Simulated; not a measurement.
# C4N: from a guess to a relaxed structure, part 3 of 4

The task: take a trial cell of C4N to zero force and stress.

DFT PBE, scalar-relativistic, plane waves, PAW. Earlier steps stand in the parts before.

### Step 6. Relaxation on the finer mesh

The end of the coarse run is made exact in the group found at a tolerance of 0.06 Å and reduced to its primitive cell.

Input file input.yaml:

```yaml
crystal:
  lattice:
    - [-2.1005590267, 2.1005590267, 2.1005590267]
    - [2.1005590267, -2.1005590267, 2.1005590267]
    - [2.1005590267, 2.1005590267, -2.1005590267]
  atoms:
    - { symbol: C, position: [0.0, 0.0, 0.5] }
    - { symbol: C, position: [0.0, 0.5, 0.0] }
    - { symbol: C, position: [0.5, 0.0, 0.0] }
    - { symbol: C, position: [0.5, 0.5, 0.5] }
    - { symbol: "N", position: [0.0, 0.0, 0.0] }
basis:
  ecutwfc: 420
kpoints:
  mp_grid: { grid: [12, 12, 12] }
hamiltonian:
  xc: pbe
scf:
  occupations: { method: gaussian, width: 0.1 }
output:
  forces: true
  stress: true
  eigenvalues: true
  write_density: true
  write_potential: true
  elf: true
  volumetric_format: npy
relax:
  adjacent_minimum: "off"
  f_tol: 0.01
  max_steps: 80
  cell: { stress_tol: 0.05 }
```

On the command line:

```bash
dft run input.yaml --threads 1 --pin off --max-ram 2560MiB --backend cpu --events-out ev --progress --plain --runs-dir out
```

The log of the run:

```text
Warning: RAYON_NUM_THREADS=1 ignored (pool sized by the plan → 1); use --threads N
Engine: dft, x86_64-unknown-linux-gnu
Pseudopotentials: kind: paw
Pseudopotential: C, paw, valence charge 4, recommended cutoff 420 eV (normal), C.paw
Pseudopotential: N, paw, valence charge 5, recommended cutoff 420 eV (normal), N.paw
Functional definition: PBE
  parameter kappa = 0.804
  parameter beta = 0.06672455060314922
  exchange = pbe_x(kappa = kappa, mu = beta*pi^2/3)
  correlation = pbe_c(beta = beta)
Crystal: 5 atoms, lattice volume = 37.074 Å³
Basis set: ecut = 420 eV, 683 PW (Γ), exchange–correlation on 50×50×50 points (8 copies of the dense FFT grid, shifted against one another)
Bands: 16, of which v1, the nominal top of the filled ones, is band 11 counted from 1 (10 counted from 0)
Symmetry: 48 space group operations
Space group: Im-3m (ITA 229), of the structure as read, at distance tolerance 3.3e-5 Å
k-points: 72 of 1728
Non-local potential: C, projectors of the file, l = 0: 2, l = 1: 2, l = 2: 1
Non-local potential: N, projectors of the file, l = 0: 2, l = 1: 2, l = 2: 1
PAW form: soft (Blöchl's): semilocal exchange-correlation on the pseudo side does not see the compensation charge
PAW one-centre angular grid: C, 110 points (default); XC on 64 Gauss nodes
PAW one-centre angular grid: N, 110 points (default); XC on 64 Gauss nodes
Initial density: superposition of atomic densities (neutral atoms: chi_scale 0, normalization atom), corrected by the library's trained network
Initial wavefunctions: pseudopotential atomic-orbital guess
Functional: x = pbe(κ = 0.804, μ = 0.2195149727645171), c = pbe(β = 0.06672455060314922)
SCF iter   1: F=—  HF=-1367.022722 eV  |F-HF|=—  |Δ(HF+E_count)|=         —  Δρ=2.39e-3  dr2=1.06e-3  ethr=1.77e-3  ⟨swp⟩=5.1  Hψ=5457  notcnv=0
preconditioner: auto → Kerker (q_TF=auto, 2.482 Å⁻¹)  [metal: Δε(μ)=0.007 eV  Ē_g=10.921 eV  σ=0.100 eV  W_gap=0.04  n_scr=12 (ndim 8)  ℏωp=27.9 eV  f_vac=0.000  D(μ)=1.83/eV (n_scr^D=12)]
SCF iter   2: F=—  HF=-1367.022571 eV  |F-HF|=—  |Δ(HF+E_count)|=   1.51e-4  Δρ=1.63e-3  dr2=7.53e-4  ethr=5.07e-6  ⟨swp⟩=2.0  Hψ=2144  notcnv=0
SCF iter   3: F=—  HF=-1367.023156 eV  |F-HF|=—  |Δ(HF+E_count)|=   5.85e-4  Δρ=4.58e-4  dr2=6.47e-5  ethr=3.59e-6  ⟨swp⟩=2.1  Hψ=1750  notcnv=0
SCF iter   4: F=—  HF=-1367.023154 eV  |F-HF|=—  |Δ(HF+E_count)|=   1.44e-6  Δρ=2.35e-4  dr2=1.95e-5  ethr=3.08e-7  ⟨swp⟩=1.0  Hψ=1097  notcnv=0
SCF iter   5: F=—  HF=-1367.023155 eV  |F-HF|=—  |Δ(HF+E_count)|=   1.04e-6  Δρ=3.08e-5  dr2=2.85e-7  ethr=9.27e-8  ⟨swp⟩=2.5  Hψ=1699  notcnv=0
SCF iter   6: F=-1367.023155 eV  HF=-1367.023155 eV  |F-HF|=1.37e-8  |Δ(HF+E_count)|=   1.44e-7  Δρ=6.87e-6  dr2=1.88e-8  ethr=4.76e-10  ⟨swp⟩=9.3  Hψ=6676  notcnv=0
SCF 1 converged in 6 iterations: F = -1367.023155 eV  dr2 = 1.88e-8
relax step   1: F+E_penalty+E_count = -1367.02315534 eV  Δ(F+E_penalty+E_count) = +0.000e0 eV  max|allowed force component| = 9.782e-30 eV/Å  Δτ_max = 0.0000 Å  P = -1.522 GPa  Ω = 37.074 Å³  (6 SCF iters, dr2 threshold 1.00e-7 eV, accepted)
Crystal: 5 atoms, lattice volume = 36.917 Å³
Initial density: handed on by an earlier stage of this run
Initial wavefunctions: those handed on with the density
iter 1 solved again at ethr=3.17e-7 eV; its pass at ethr=3.10e-3 eV (dr2=6.65e-5 eV) is discarded
SCF iter   1: F=—  HF=-1367.025005 eV  |F-HF|=—  |Δ(HF+E_count)|=         —  Δρ=4.01e-4  dr2=6.23e-5  ethr=3.17e-7  ⟨swp⟩=2.6  Hψ=7323  notcnv=0
preconditioner: auto → Kerker (q_TF=auto, 2.483 Å⁻¹)  [metal: Δε(μ)=0.024 eV  Ē_g=10.953 eV  σ=0.100 eV  W_gap=0.13  n_scr=12 (ndim 8)  ℏωp=28.0 eV  f_vac=0.000  D(μ)=1.71/eV (n_scr^D=12)]
SCF iter   2: F=—  HF=-1367.025000 eV  |F-HF|=—  |Δ(HF+E_count)|=   4.73e-6  Δρ=2.34e-4  dr2=2.08e-5  ethr=2.97e-7  ⟨swp⟩=1.0  Hψ=1152  notcnv=0
iter 3 did not close the SCF: its close was put off for the readings that it lacked (scf_convergence_deferred on its scf_iter line)
SCF iter   3: F=-1367.024999 eV  HF=-1367.024998 eV  |F-HF|=2.27e-7  |Δ(HF+E_count)|=   1.76e-6  Δρ=3.11e-5  dr2=2.41e-7  ethr=9.90e-8  ⟨swp⟩=2.2  Hψ=1808  notcnv=0
iter 4 did not close the SCF: its close was put off for the readings that it lacked (scf_convergence_deferred on its scf_iter line)
SCF iter   4: F=-1367.024999 eV  HF=-1367.024999 eV  |F-HF|=1.28e-8  |Δ(HF+E_count)|=   2.39e-7  Δρ=6.38e-6  dr2=1.19e-8  ethr=1.15e-9  ⟨swp⟩=2.8  Hψ=1981  notcnv=0
iter 5 did not close the SCF: its close was put off for the readings that it lacked (scf_convergence_deferred on its scf_iter line)
SCF iter   5: F=-1367.024999 eV  HF=-1367.024999 eV  |F-HF|=3.77e-10  |Δ(HF+E_count)|=   1.54e-8  Δρ=1.24e-6  dr2=5.91e-10  ethr=5.67e-11  ⟨swp⟩=2.1  Hψ=1797  notcnv=0
SCF iter   6: F=-1367.024999 eV  HF=-1367.024999 eV  |F-HF|=9.09e-13  |Δ(HF+E_count)|=  5.50e-10  Δρ=1.80e-7  dr2=1.19e-11  ethr=2.82e-12  ⟨swp⟩=4.0  Hψ=5418  notcnv=0
SCF 2 converged in 6 iterations: F = -1367.024999 eV  dr2 = 1.19e-11
relax step   2: F+E_penalty+E_count = -1367.02499859 eV  Δ(F+E_penalty+E_count) = -1.843e-3 eV  max|allowed force component| = 1.888e-29 eV/Å  Δτ_max = 0.0000 Å  P = -0.956 GPa  Ω = 36.917 Å³  energy of the carried Pulay correction = +6.343e-4 eV  (6 SCF iters, dr2 threshold 5.00e-7 eV, accepted)
Crystal: 5 atoms, lattice volume = 36.656 Å³
iter 1 solved again at ethr=8.26e-7 eV; its pass at ethr=3.10e-3 eV (dr2=1.74e-4 eV) is discarded
SCF iter   1: F=—  HF=-1367.026849 eV  |F-HF|=—  |Δ(HF+E_count)|=         —  Δρ=6.56e-4  dr2=1.60e-4  ethr=8.26e-7  ⟨swp⟩=2.6  Hψ=7498  notcnv=0
preconditioner: auto → Kerker (q_TF=auto, 2.486 Å⁻¹)  [metal: Δε(μ)=0.067 eV  Ē_g=11.014 eV  σ=0.100 eV  W_gap=0.36  n_scr=12 (ndim 8)  ℏωp=28.1 eV  f_vac=0.000  D(μ)=1.61/eV (n_scr^D=12)]
SCF iter   2: F=—  HF=-1367.026840 eV  |F-HF|=—  |Δ(HF+E_count)|=   9.24e-6  Δρ=3.86e-4  dr2=5.44e-5  ethr=7.64e-7  ⟨swp⟩=1.0  Hψ=1152  notcnv=0
SCF iter   3: F=—  HF=-1367.026836 eV  |F-HF|=—  |Δ(HF+E_count)|=   4.14e-6  Δρ=5.13e-5  dr2=6.48e-7  ethr=2.59e-7  ⟨swp⟩=2.2  Hψ=1830  notcnv=0
iter 4 did not close the SCF: its close was put off for the readings that it lacked (scf_convergence_deferred on its scf_iter line)
SCF iter   4: F=-1367.026837 eV  HF=-1367.026837 eV  |F-HF|=3.52e-8  |Δ(HF+E_count)|=   6.86e-7  Δρ=1.07e-5  dr2=3.45e-8  ethr=3.09e-9  ⟨swp⟩=2.7  Hψ=1971  notcnv=0
iter 5 did not close the SCF: its close was put off for the readings that it lacked (scf_convergence_deferred on its scf_iter line)
SCF iter   5: F=-1367.026837 eV  HF=-1367.026837 eV  |F-HF|=1.02e-9  |Δ(HF+E_count)|=   4.32e-8  Δρ=2.11e-6  dr2=1.70e-9  ethr=1.64e-10  ⟨swp⟩=2.1  Hψ=1792  notcnv=0
SCF iter   6: F=-1367.026837 eV  HF=-1367.026837 eV  |F-HF|=4.77e-12  |Δ(HF+E_count)|=   1.53e-9  Δρ=3.00e-7  dr2=3.22e-11  ethr=8.10e-12  ⟨swp⟩=4.2  Hψ=5544  notcnv=0
SCF 3 converged in 6 iterations: F = -1367.026837 eV  dr2 = 3.22e-11
relax step   3: F+E_penalty+E_count = -1367.02683675 eV  Δ(F+E_penalty+E_count) = -1.838e-3 eV  max|allowed force component| = 1.334e-30 eV/Å  Δτ_max = 0.0000 Å  P = +0.013 GPa  Ω = 36.656 Å³  energy of the carried Pulay correction = +1.700e-3 eV  (6 SCF iters, dr2 threshold 5.00e-7 eV, accepted)
Initial wavefunctions: pseudopotential atomic-orbital guess (no wavefunctions were taken with the density)
iter 1 solved again at ethr=6.51e-7 eV; its pass at ethr=3.10e-3 eV (dr2=1.37e-4 eV) is discarded
SCF iter   1: F=—  HF=-1367.025135 eV  |F-HF|=—  |Δ(HF+E_count)|=         —  Δρ=6.33e-5  dr2=2.15e-7  ethr=6.51e-7  ⟨swp⟩=2.8  Hψ=7860  notcnv=0
eigensolver tolerance schedule: the retry pair's looser diagonalisation over-reported the residual by 634.50 of it (diagonalisation noise at 0.15 of the residual, at the tolerance the schedule requests for it); recorded, not acted on — ethr = c·dr2/N_el stays at c = 1.0e-1
preconditioner: auto → Kerker (q_TF=auto, 2.486 Å⁻¹)  [metal: Δε(μ)=0.065 eV  Ē_g=11.016 eV  σ=0.100 eV  W_gap=0.35  n_scr=12 (ndim 8)  ℏωp=28.1 eV  f_vac=0.000  D(μ)=1.63/eV (n_scr^D=12)]
SCF iter   2: F=—  HF=-1367.025136 eV  |F-HF|=—  |Δ(HF+E_count)|=   6.07e-7  Δρ=3.37e-5  dr2=5.48e-8  ethr=1.02e-9  ⟨swp⟩=2.3  Hψ=1896  notcnv=0
SCF iter   3: F=—  HF=-1367.025136 eV  |F-HF|=—  |Δ(HF+E_count)|=   1.73e-7  Δρ=2.69e-6  dr2=5.40e-10  ethr=2.61e-10  ⟨swp⟩=2.0  Hψ=1906  notcnv=0
iter 4 did not close the SCF: its close was put off for the readings that it lacked (scf_convergence_deferred on its scf_iter line)
SCF iter   4: F=-1367.025136 eV  HF=-1367.025136 eV  |F-HF|=1.82e-12  |Δ(HF+E_count)|=   1.05e-9  Δρ=2.42e-7  dr2=1.16e-11  ethr=2.57e-12  ⟨swp⟩=2.7  Hψ=2036  notcnv=0
iter 5 did not close the SCF: its close was put off for the readings that it lacked (scf_convergence_deferred on its scf_iter line)
SCF iter   5: F=-1367.025136 eV  HF=-1367.025136 eV  |F-HF|=4.55e-13  |Δ(HF+E_count)|=  6.82e-13  Δρ=2.62e-8  dr2=2.19e-13  ethr=1.00e-12  ⟨swp⟩=1.0  Hψ=1152  notcnv=0
iter 6 did not close the SCF: its close was put off for the readings that it lacked (scf_convergence_deferred on its scf_iter line)
SCF iter   6: F=-1367.025136 eV  HF=-1367.025136 eV  |F-HF|=6.82e-13  |Δ(HF+E_count)|=  2.27e-13  Δρ=1.01e-8  dr2=4.29e-14  ethr=1.00e-12  ⟨swp⟩=1.0  Hψ=1152  notcnv=0
iter 7 did not close the SCF: its close was put off for the readings that it lacked (scf_convergence_deferred on its scf_iter line)
SCF iter   7: F=-1367.025136 eV  HF=-1367.025136 eV  |F-HF|=2.27e-13  |Δ(HF+E_count)|=    0.00e0  Δρ=1.93e-9  dr2=6.17e-16  ethr=1.00e-12  ⟨swp⟩=1.0  Hψ=1152  notcnv=0
SCF iter   8: F=-1367.025136 eV  HF=-1367.025136 eV  |F-HF|=4.55e-13  |Δ(HF+E_count)|=  2.27e-13  Δρ=3.64e-10  dr2=5.70e-17  ethr=1.00e-12  ⟨swp⟩=2.0  Hψ=3062  notcnv=0
SCF 4 converged in 8 iterations: F = -1367.025136 eV  dr2 = 5.70e-17
relax step   4: F+E_penalty+E_count = -1367.02513620 eV  Δ(F+E_penalty+E_count) = +1.701e-3 eV  max|allowed force component| = 1.512e-30 eV/Å  Δτ_max = 0.0000 Å  P = -0.055 GPa  Ω = 36.656 Å³  stress off target by 5.54e-2 GPa  SCF on the basis re-selected at this cell (its energy is not comparable with the rows above)  (8 SCF iters)
basis re-selected at this cell: Δ(F+E_penalty+E_count) = +1.701e-3 eV, ΔP = -0.069 GPa vs the last step (what re-selecting the basis moved, of the pressure what is left beyond the Pulay correction that the steps carried, after the strain that the cell walked since its last selection, with what the two solves' SCF thresholds leave and, on support functions, any second-order correction that the steps lacked; it is no measure of the basis error at this ecutwfc). This SCF's stress stands 5.54e-2 GPa from its target on what of the cell is left free (relax.cell.stress_tol is 5.00e-2 GPa) and its largest allowed force component is 1.51e-30 eV/Å (relax.f_tol is 1.00e-2 eV/Å): not within both, so this SCF does not close the relaxation
Crystal: 5 atoms, lattice volume = 36.642 Å³
iter 1 solved again at ethr=2.61e-9 eV; its pass at ethr=3.10e-3 eV (dr2=5.48e-7 eV) is discarded
SCF iter   1: F=—  HF=-1367.025200 eV  |F-HF|=—  |Δ(HF+E_count)|=         —  Δρ=3.71e-5  dr2=5.08e-7  ethr=2.61e-9  ⟨swp⟩=2.5  Hψ=7326  notcnv=0
preconditioner: auto → Kerker (q_TF=auto, 2.487 Å⁻¹)  [metal: Δε(μ)=0.067 eV  Ē_g=11.020 eV  σ=0.100 eV  W_gap=0.36  n_scr=12 (ndim 8)  ℏωp=28.1 eV  f_vac=0.000  D(μ)=1.63/eV (n_scr^D=12)]
SCF iter   2: F=—  HF=-1367.025200 eV  |F-HF|=—  |Δ(HF+E_count)|=   3.40e-7  Δρ=2.18e-5  dr2=1.72e-7  ethr=2.42e-9  ⟨swp⟩=1.0  Hψ=1152  notcnv=0
iter 3 did not close the SCF: its close was put off for the readings that it lacked (scf_convergence_deferred on its scf_iter line)
SCF iter   3: F=-1367.025200 eV  HF=-1367.025200 eV  |F-HF|=2.12e-9  |Δ(HF+E_count)|=   1.23e-8  Δρ=2.92e-6  dr2=2.16e-9  ethr=8.21e-10  ⟨swp⟩=2.2  Hψ=1830  notcnv=0
iter 4 did not close the SCF: its close was put off for the readings that it lacked (scf_convergence_deferred on its scf_iter line)
SCF iter   4: F=-1367.025200 eV  HF=-1367.025200 eV  |F-HF|=1.19e-10  |Δ(HF+E_count)|=   2.21e-9  Δρ=6.49e-7  dr2=1.24e-10  ethr=1.03e-11  ⟨swp⟩=2.7  Hψ=1974  notcnv=0
iter 5 did not close the SCF: its close was put off for the readings that it lacked (scf_convergence_deferred on its scf_iter line)
SCF iter   5: F=-1367.025200 eV  HF=-1367.025200 eV  |F-HF|=3.18e-12  |Δ(HF+E_count)|=  1.50e-10  Δρ=1.24e-7  dr2=6.32e-12  ethr=1.00e-12  ⟨swp⟩=2.6  Hψ=1822  notcnv=0
SCF iter   6: F=-1367.025200 eV  HF=-1367.025200 eV  |F-HF|=6.82e-13  |Δ(HF+E_count)|=  5.46e-12  Δρ=1.75e-8  dr2=1.03e-13  ethr=1.00e-12  ⟨swp⟩=3.9  Hψ=4468  notcnv=0
SCF 5 converged in 6 iterations: F = -1367.025200 eV  dr2 = 1.03e-13
relax step   5: F+E_penalty+E_count = -1367.02519957 eV  Δ(F+E_penalty+E_count) = -6.337e-5 eV  max|allowed force component| = 2.787e-30 eV/Å  Δτ_max = 0.0000 Å  P = -0.000 GPa  Ω = 36.642 Å³  energy of the carried Pulay correction = +6.078e-5 eV  (6 SCF iters, accepted)
iter 1 solved again at ethr=6.12e-7 eV; its pass at ethr=3.10e-3 eV (dr2=1.28e-4 eV) is discarded
SCF iter   1: F=—  HF=-1367.025126 eV  |F-HF|=—  |Δ(HF+E_count)|=         —  Δρ=2.92e-6  dr2=6.52e-10  ethr=6.12e-7  ⟨swp⟩=2.9  Hψ=7881  notcnv=0
eigensolver tolerance schedule: the retry pair's looser diagonalisation over-reported the residual by 197106.25 of it (diagonalisation noise at an unbounded share of the residual, at the tolerance the schedule requests for it); recorded, not acted on — ethr = c·dr2/N_el stays at c = 1.0e-1
SCF iter   2: F=—  HF=-1367.025125 eV  |F-HF|=—  |Δ(HF+E_count)|=   4.51e-7  Δρ=1.56e-6  dr2=1.35e-10  ethr=3.10e-12  ⟨swp⟩=3.5  Hψ=2710  notcnv=0
iter 3 did not close the SCF: its close was put off for the readings that it lacked (scf_convergence_deferred on its scf_iter line)
SCF iter   3: F=-1367.025125 eV  HF=-1367.025125 eV  |F-HF|=5.68e-11  |Δ(HF+E_count)|=  3.50e-10  Δρ=6.33e-7  dr2=2.73e-11  ethr=1.00e-12  ⟨swp⟩=2.0  Hψ=1822  notcnv=0
iter 4 did not close the SCF: its close was put off for the readings that it lacked (scf_convergence_deferred on its scf_iter line)
SCF iter   4: F=-1367.025125 eV  HF=-1367.025125 eV  |F-HF|=9.78e-12  |Δ(HF+E_count)|=  5.37e-11  Δρ=2.77e-7  dr2=6.19e-12  ethr=1.00e-12  ⟨swp⟩=1.0  Hψ=1152  notcnv=0
iter 5 did not close the SCF: its close was put off for the readings that it lacked (scf_convergence_deferred on its scf_iter line)
SCF iter   5: F=-1367.025125 eV  HF=-1367.025125 eV  |F-HF|=0.00e0  |Δ(HF+E_count)|=  1.11e-11  Δρ=7.68e-8  dr2=1.07e-12  ethr=1.00e-12  ⟨swp⟩=1.0  Hψ=1152  notcnv=0
iter 6 did not close the SCF: its close was put off for the readings that it lacked (scf_convergence_deferred on its scf_iter line)
SCF iter   6: F=-1367.025125 eV  HF=-1367.025125 eV  |F-HF|=4.55e-13  |Δ(HF+E_count)|=  2.27e-13  Δρ=2.22e-8  dr2=1.44e-13  ethr=1.00e-12  ⟨swp⟩=1.0  Hψ=1152  notcnv=0
SCF iter   7: F=-1367.025125 eV  HF=-1367.025125 eV  |F-HF|=2.27e-13  |Δ(HF+E_count)|=    0.00e0  Δρ=2.27e-9  dr2=9.62e-16  ethr=1.00e-12  ⟨swp⟩=2.9  Hψ=3554  notcnv=0
SCF 6 converged in 7 iterations: F = -1367.025125 eV  dr2 = 9.62e-16
relax step   6: F+E_penalty+E_count = -1367.02512534 eV  Δ(F+E_penalty+E_count) = +7.423e-5 eV  max|allowed force component| = 3.182e-30 eV/Å  Δτ_max = 0.0000 Å  P = -0.002 GPa  Ω = 36.642 Å³  stress off target by 2.08e-3 GPa  SCF on the basis re-selected at this cell (its energy is not comparable with the rows above)  (7 SCF iters)
basis re-selected at this cell: Δ(F+E_penalty+E_count) = +7.423e-5 eV, ΔP = -0.002 GPa vs the last step (what re-selecting the basis moved, of the pressure what is left beyond the Pulay correction that the steps carried, after the strain that the cell walked since its last selection, with what the two solves' SCF thresholds leave and, on support functions, any second-order correction that the steps lacked; it is no measure of the basis error at this ecutwfc). This SCF's stress stands 2.08e-3 GPa from its target on what of the cell is left free (relax.cell.stress_tol is 5.00e-2 GPa) and its largest allowed force component is 3.18e-30 eV/Å (relax.f_tol is 1.00e-2 eV/Å): within both
SCF converged after 7 iterations
Free energy (F): -1367.025125 eV
Harris-Foulkes:  -1367.025125 eV  (|F-HF|=2.27e-13)
Internal energy: -1367.016985 eV  (E = F + TS)
E sigma→0 (E₀):  -1367.021055 eV
Entropy (-TS):   -0.008141 eV (-1.628 meV/atom)
Fermi energy:    9.987356 eV
--- Per-component energies (eV) ---
  E_band       = 41.997807
  E_kinetic    = 443.660343
  E_local      = -415.063656  (includes V_loc(G=0)·N_el)
  E_nonlocal   = 159.126597
  E_hartree    = 96.641758
  E_xc         = -244.174257
  E_vxc        = -304.035431  (∫ρ·V_xc dr)
  E_paw        = -515.457594  (= ΣΔE_a)
  E_vpaw       = -34.973646  (= ΣTr[D̂ρ^β])
  E_aug_tail   = 0.000084  (compensation charges beyond the density's cutoff)
  E_ewald      = -891.750259
  E_smearing   = -0.008141  (= −TS)
  E_closure    = -0.000000  (closes the sum)
  Σ components = -1367.025125   (vs F -1367.025125, Δ=0.00e0)
--- Forces (eV/Å), atoms counted from 1 ---
  atom   1  C      0.00000000     0.00000000    -0.00000000
  atom   2  C      0.00000000    -0.00000000     0.00000000
  atom   3  C      0.00000000    -0.00000000     0.00000000
  atom   4  C      0.00000000     0.00000000     0.00000000
  atom   5  N     -0.00000000     0.00000000     0.00000000
  max |Σ_I F_I| component: 5.06e-30 eV/Å
--- Stress (GPa, compression-positive) ---
       -0.002083      -0.000000      -0.000000
       -0.000000      -0.002083      -0.000000
        0.000000      -0.000000      -0.002083
  P = ⅓ Tr σ = -0.0021 GPa (-0.021 kbar)
--- Band table (eV; the first three rows and the last of 72) ---
  k-point 0: bands = ["-11.1921", "0.1505", "0.1505", "0.1505", "1.0189", "3.6208", "3.6208", "3.6208", "5.7857", "5.7857", "5.7857", "13.2835", "13.2835", "13.2835", "17.5864", "17.6209"]
  k-point 1: bands = ["-11.1246", "-0.7399", "-0.0466", "0.1658", "1.7088", "3.2901", "3.5906", "3.9697", "5.8024", "6.0798", "6.2631", "13.0217", "13.0681", "13.3303", "17.4303", "17.8699"]
  k-point 2: bands = ["-10.9287", "-1.9486", "-0.4704", "0.2060", "1.9430", "2.6994", "4.0976", "4.8460", "5.8733", "6.7787", "7.2893", "12.3144", "12.4855", "13.4474", "16.8864", "17.8380"]
  k-point 71: bands = ["-8.9495", "-3.4975", "-3.4975", "-3.4975", "1.9170", "1.9170", "8.0588", "8.0588", "8.0588", "9.4074", "10.2739", "10.2739", "10.2739", "12.8414", "16.2158", "16.2158"]
--- Relaxed structure (4 steps of the walk, 4 accepted, 2 SCFs on fresh bases) ---
  F+E_penalty+E_count = -1367.02512534 eV   max|allowed force component| = 3.182e-30 eV/Å   (the final SCF, on the basis selected at the relaxed cell)
  cell:  # Å, volume = 36.6416 Å³
    - [-2.092367556770093, 2.092367556770093, 2.092367556770093]
    - [2.092367556770093, -2.092367556770093, 2.092367556770093]
    - [2.092367556770093, 2.092367556770093, -2.092367556770093]
  atoms:
    - { symbol: C, position: [0.0, 0.0, 0.5] }
    - { symbol: C, position: [0.0, 0.5, 0.0] }
    - { symbol: C, position: [0.5, 0.0, 0.0] }
    - { symbol: C, position: [0.5, 0.5, 0.5] }
    - { symbol: N, position: [5.157368014642385e-36, -2.101149931884253e-35, -1.9292376647291653e-35] }
```

Wall time 11 s (1 thread of Intel Xeon Platinum 8488C (Sapphire Rapids), shared host); peak memory 0.4 GiB.

Step by step:

| step | energy from step 1 (eV/cell) | largest force component (eV/Å) | pressure (GPa) | volume (Å³) |
| --- | --- | --- | --- | --- |
| 1 | 0.0000 | 0.0000 | -1.52 | 37.07 |
| 2 | -0.0018 | 0.0000 | -0.96 | 36.92 |
| 3 | -0.0037 | 0.0000 | 0.01 | 36.66 |
| 4 | -0.0020 | 0.0000 | -0.06 | 36.66 |
| 5 | -0.0020 | 0.0000 | 0.00 | 36.64 |
| 6 | -0.0020 | 0.0000 | 0.00 | 36.64 |

Step 1 is the start. Steps 4, 6 each repeat the geometry before them on a plane-wave basis chosen anew, so the energy can jump there without any move.

Lengths and angles in the start's conventional setting:

|  | before | after | change |
| --- | --- | --- | --- |
| a (Å) | 4.201 | 4.185 | -0.4 % |
| b (Å) | 4.201 | 4.185 | -0.4 % |
| c (Å) | 4.201 | 4.185 | -0.4 % |
| volume (Å³/atom) | 7.41 | 7.33 | -1.2 % |
| shortest distance (Å) | 1.819 | 1.812 | -0.4 % |
| space group (0.01 Å) | Im-3m | Im-3m | same |

The run keeps the 48 symmetry operations of the start, so it could not have lowered the symmetry.

Axes a, b and c in the maps are those of this run's conventional cell (a, b, c = 4.185, 4.185, 4.185 Å).

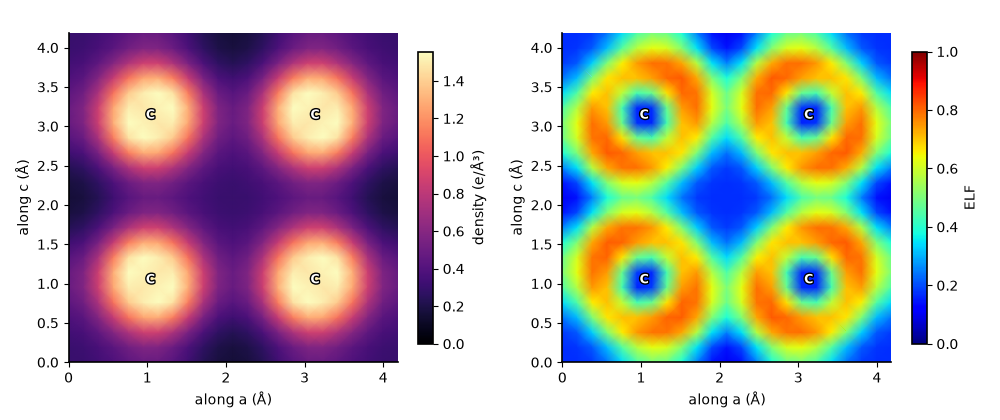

Density (left) and ELF (right) in a lattice plane of the grid's cell (edges 4.18 and 4.18 Å, at 0.250 of the third edge), which holds C. Only atoms in the plane are labelled. Both are smooth fields of the valence electrons: close to the nuclei they are not physical.

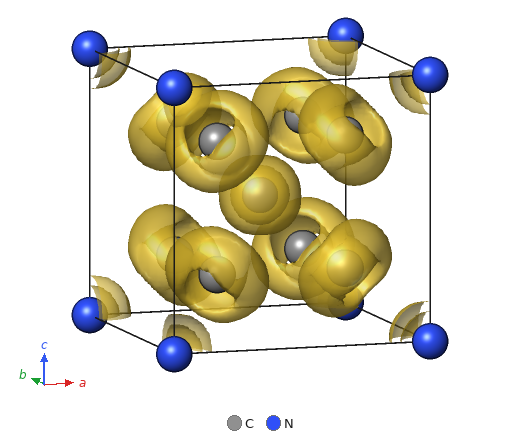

Surface of ELF = 0.73, drawn in one cell.

Maxima of ELF outside the ion cores: 0.82 beside C, off the lines to its neighbours, 0.6 Å from C; 0.79 in the shell around N, 0.6 Å from N.

(Part 3 of 4 ends here.)
